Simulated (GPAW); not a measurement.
# The Cu L₃ edge of YCu: what the core hole does

YCu in the cubic space group Pm3̄m; a = 3.458 Å. The absorbing Cu atom has eight Y at 2.99 Å and six Cu at 3.46 Å as nearest neighbours. The Cu L₃ edge was computed with LDA in GPAW, from dipole transitions into the empty bands. Each line is drawn as a Gaussian of 0.9 eV full width that widens to 3.5 eV at 25 eV.

Both curves are for the same site and scaled to the same mean over the first 20 eV, so a change of the whole doesn't show. Each counts energy from its own Fermi level.

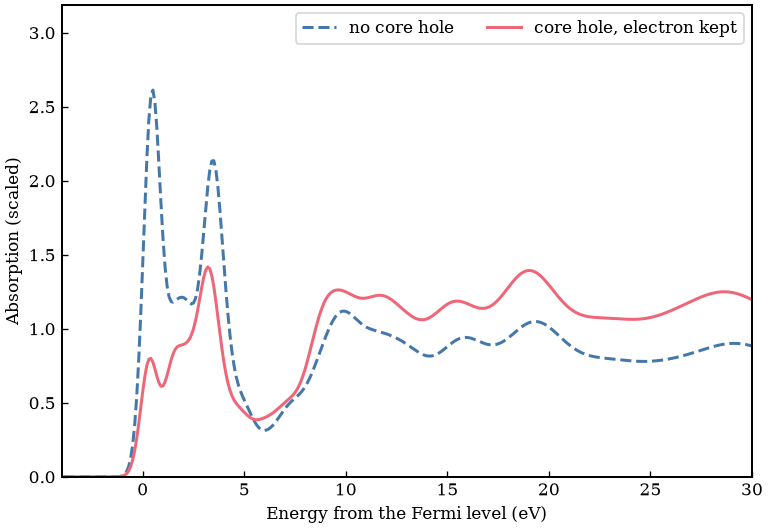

With the hole, the first 6 eV of the scaled curve hold 40 % less weight than without it. Point by point the curves differ by up to 70 % of the greatest height. In a metal the hole can pull levels below the Fermi level, where they fill and no longer absorb. Only the L₃ part is shown: the L₂ edge isn't added. The holes repeat every 6.0 Å, close enough that they may still act on each other. The run says nothing on whether this crystal structure is the stable one.

What the underlying runs cost (GPAW, LDA, YCu, cutoff 430 eV), all on 4 MPI ranks of Intel Xeon Platinum 8488C (Sapphire Rapids), shared host:

| run | atoms | k-mesh | spectrum's k-mesh | empty bands | core hole | wall time |
| --- | --- | --- | --- | --- | --- | --- |
| SCF | 2 | 7×7×7 | – | – | – | 7.1 s |
| core-level spectrum | 2 | 10×10×10 | 9×9×9 | 33 | – | 23 s |
| core-level spectrum | 8 | 5×5×5 | 6×6×6 | 121 | XCH | 90 s |
